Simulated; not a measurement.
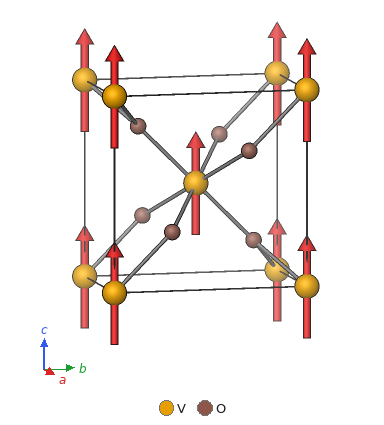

This ball-and-stick model is shown slightly off an axis. The cell (the run's own, in a reduced setting) is outlined; an atom on or near a face, edge or corner is repeated at each equivalent position. Arrows are the site magnetic moments above 0.25 μB (those induced on non-metal atoms are left out); longer means larger, and red and blue are up and down (without spin-orbit coupling the axis itself is arbitrary).

This is the state reached for VO₂. Calculation details: unnamed code, DFT PBE, scalar-relativistic, plane waves, PAW; a 420 eV plane-wave basis, k-points about 0.23 Å⁻¹ apart, Gaussian smearing of 0.1 eV, collinear spins.

### Classify the order and state the moments.

Ferromagnetic (within this cell). Site moments: 2 V +0.8 μB. The net spin moment of the whole cell is 2.0 μB, including what lies between the atoms and on sites without an arrow.

The initial geometry was a structure as deposited in the Crystallography Open Database. Earlier steps of the study may have refined or changed the cell and positions. An electronic-structure calculation with the program was run on it.

A run of the PBE single point behind this (6 atoms in its input) took 30 s (wall time) on 4 threads of Intel Xeon Platinum 8488C (Sapphire Rapids), with a peak memory of 0.93 GiB. The host was shared, so the time is rough. The program was a development build.
